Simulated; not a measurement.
# Angle-resolved view of bilayer T-CdI2, part 4 of 4

Aim: the bands that angle-resolved photoemission would see on bilayer T-CdI2, and the vacuum level. Spin–orbit coupling is left out of the bands unless a step names it.

DFT, PBEsol, plane-wave PAW, default files, scalar-relativistic.

So far, gap on the k-mesh (eV): step 2 (relaxation) 2.40; step 3 (layer-resolved bands, DOS and potential) 2.40; step 4 (field of 0.05 V/Å) 2.39; step 5 (field of 0.1 V/Å) 2.37; step 6 (field of 0.2 V/Å) 2.29.

## 7. Field of 0.3 V/Å (continued)

Electronic bands along the path, in eV, zero at the valence-band maximum; v1 is the highest filled band, c1 the lowest empty one:

```csv
point,v4,v3,v2,v1,c1,c2
K,-1.11,-1.05,-0.41,-0.35,2.69,3.36
Γ,-0.29,-0.29,0.00,0.00,2.50,3.26
M,-0.80,-0.59,-0.42,-0.15,2.19,2.57
K,-1.11,-1.05,-0.41,-0.35,2.69,3.36
```

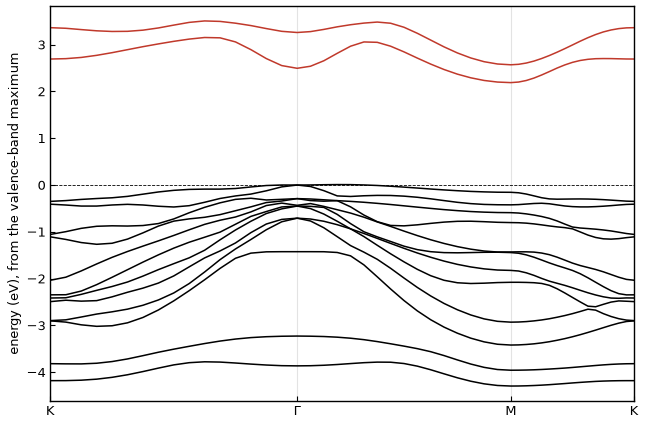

Electronic bands along the path; lines of filled and empty bands in two colours.

Side by side:

```csv
quantity,this run,base run,difference
gap on the k-mesh (eV),2.1894,2.4029,-0.213
```

The two runs differ clearly in the gap on the k-mesh: 2.19 eV against 2.40 eV.

## 8. Field of 0.4 V/Å

A field of 0.4 V/Å is put across the sheets, as a gate would, with the atoms held; the dipole correction keeps the images out.

Contents of input.yaml:

```yaml
crystal:
  lattice:
    - [4.2440000002, 0.0, 0.0]
    - [-2.1220000001, 3.6754118138, 0.0]
    - [0.0, 0.0, 25.2775256]
  atoms:
    - { symbol: I, position: [0.3333333333, 0.6666666667, 0.6943067769] }
    - { symbol: Cd, position: [0.0, 0.0, 0.6278310515] }
    - { symbol: I, position: [0.6666666667, 0.3333333333, 0.5614941576] }
    - { symbol: I, position: [0.3333333333, 0.6666666667, 0.4385058424] }
    - { symbol: Cd, position: [0.0, 0.0, 0.3721689485] }
    - { symbol: I, position: [0.6666666667, 0.3333333333, 0.3056932231] }
kpoints:
  mp_grid: { grid: [6, 6, 1] }
  band_path:
    path:
      - [0.3333333333333, 0.3333333333333, 0.0]
      - [0.0, 0.0, 0.0]
      - [0.5, 0.0, 0.0]
      - [0.3333333333333, 0.3333333333333, 0.0]
    npoints: 16
scf:
  occupations: { method: fermi_dirac, width: 0.02 }
  n_extra_bands: 12
hamiltonian:
  xc: pbesol
  pseudopotentials: { kind: paw }
output:
  forces: true
  write_potential: true
  volumetric_format: []
  fatbands: true
efield:
  axis: 3
  dipole_correction: true
  amplitude: 0.4
```

The run is started by

```sh
$ dft run input.yaml --threads 4 --pin off --max-ram 11264MiB --backend cpu --events-out ev --progress --plain --runs-dir out
```

Numbers of over 12 decimals in the logs are rounded to 6 here.

The log of the run:

```text
[...]
Crystal: 6 atoms, lattice volume = 394.290 Å³
Basis set: ecut = 420 eV, 7675 PW (Γ), exchange–correlation on 60×60×360 points (8 copies of the dense FFT grid, shifted against one another)
Bands: 66, of which v1, the nominal top of the filled ones, is band 54 counted from 1 (53 counted from 0)
Symmetry: 6 space group operations
k-points: 7 of 36 (time reversal used)
[...]
SCF iter   9: F=-46100.665547 eV  HF=-46100.665547 eV  |F-HF|=4.62e-8  |Δ(HF+E_count)|=   1.23e-7  Δρ=2.65e-6  dr2=3.79e-8  ethr=9.26e-11  p=0.369 e·Å  D=1.69e-1 V/Å  ΔV_dip=-4.28 eV  dr2_dipole=1.00e-9  V_vac-E_F(+/−)=7.24/2.67 eV  ⟨swp⟩=18.7  Hψ=3992  notcnv=0
SCF 1 converged in 9 iterations: F = -46100.665547 eV  dr2 = 3.79e-8
[...]
SCF converged after 9 iterations
Free energy (F): -46100.665547 eV
[...]
Internal energy: -46100.665547 eV  (E = F + TS)
E sigma→0 (E₀):  -46100.665547 eV
Fermi energy:    1.661352 eV
Dipole field:    D = 0.169376 V/Å  (p = 0.369068 e·Å, saw-weighted, corrected)
Work function:   not extracted (applied field tilts the vacuum); planar V_es + V_field profile in the machine report
[...]
--- Forces (eV/Å), atoms counted from 1 ---
  atom   1  I      0.00000000    -0.00000000    -0.00132665
  atom   2  Cd     0.00000000    -0.00000000     0.17141560
  atom   3  I     -0.00000000     0.00000000    -0.02509997
  atom   4  I     -0.00000000    -0.00000000    -0.10927137
  atom   5  Cd     0.00000000    -0.00000000     0.10829031
  atom   6  I      0.00000000     0.00000000    -0.14396131
  max |Σ_I F_I| component: 4.66e-5 eV/Å
--- Band table (eV; the first three rows and the last of 7) ---
  k-point 0: bands = [... 50 lower, 0.2858, 0.2858, 0.6169, 0.6169, 3.0132, 3.8398, 4.5485, 4.9880, ... 8 higher]
  k-point 1: bands = [... 50 lower, -0.0849, 0.1418, 0.3460, 0.6087, 3.5659, 4.0747, 5.1209, 5.4634, ... 8 higher]
  k-point 2: bands = [... 50 lower, -0.2561, -0.0065, 0.2681, 0.5066, 3.0170, 3.5946, 5.2832, 5.7434, ... 8 higher]
  k-point 6: bands = [... 50 lower, -0.5880, -0.5184, 0.1665, 0.2454, 3.2130, 3.9489, 6.1407, 6.2649, ... 8 higher]
```

Elapsed: 44 s, on 4 threads of Arm Neoverse V1, shared host; peak memory 1.2 GiB.

Numbers from this step:

```
free energy                         : -46100.6655 eV
Fermi energy                        : 1.661 eV
gap on the k-mesh                   : 2.075 eV
gap on the path                     : 2.068 eV
least direct gap on the path        : 2.244 eV
valence top on path                 : 0.0066 eV
dipole of the cell along the normal : 0.369 e*A
```

The electronic bands at the labelled points (eV, zero at the valence-band maximum; v1 is the highest filled band, c1 the lowest empty one):

```csv
point,v4,v3,v2,v1,c1,c2,c3
K,-1.21,-1.14,-0.45,-0.37,2.60,3.33,5.52
Γ,-0.33,-0.33,0.00,0.00,2.40,3.22,3.93
M,-0.91,-0.70,-0.43,-0.17,2.08,2.56,4.56
K,-1.21,-1.14,-0.45,-0.37,2.60,3.33,5.52
```

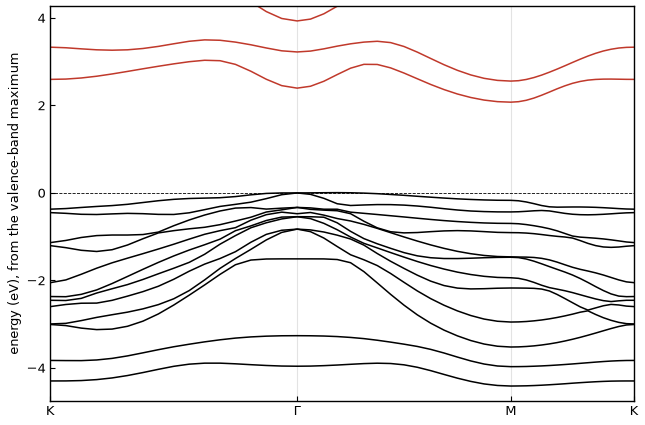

Electronic bands along the path; lines of filled and empty bands in two colours.

The two runs compared:

```csv
quantity,this run,base run,difference
gap on the k-mesh (eV),2.0750,2.4029,-0.328
```

One result that differs is the gap on the k-mesh, 2.07 eV against 2.40 eV.

## 9. Results

```json
{"ionisation potential": "6.29 eV", "electron affinity (Kohn–Sham)": "3.88 eV"}
```

What this shows: The valence top of bilayer T-CdI2 lies 6.29 eV below the vacuum and the lowest empty level 3.88 eV. The gap on the path is indirect, from a point between Γ and M to M. At 21.2 eV the valence spectrum has its highest listed peaks within 9.95 eV at 0.3 eV (I 5p), 0.7 eV (I 5p), 1.4 eV (I 5p), 1.9 eV (I 5p) and 7.4 eV (Cd 4d). At 1486.7 eV the valence spectrum has its highest listed peak within 13 eV at 7.4 eV (Cd 4d). The shell named is the one with most of the intensity, cross sections included, not always the one with most states there. In the main run, from 1486.7 eV towards hard X-rays the I 5s share grows by 20 points, as its cross section falls more slowly with photon energy than those of the shells it gains on. With a field of 0.4 V/Å along the normal, the gap moves from 2.40 to 2.07 eV. The in-plane lattice is the parent's, not this functional's own, and band edges are sensitive to such strain. Semilocal functionals put filled localised shells such as Cd 4d too near the top of the filled states. Spin–orbit coupling is left out, which matters for the heavy atoms here. The affinity uses the Kohn–Sham gap, which is too small, so the true affinity is lower and the true ionisation potential usually higher.

[Logs are printed without paths, hosts, clocks, repeated set-up lines and the standing remarks that a program may print on its own settings, such as how far it seeks lower states.]

[Hosts, paths, dates, database ids (printed as entryN), source tags and the programs' standing remarks are cut or masked in the printed files.]

[Maps of the electrostatic potential energy from the program leave out the sawtooth potential of an applied field or a dipole correction, so their vacuum need not be flat; work functions include it.]
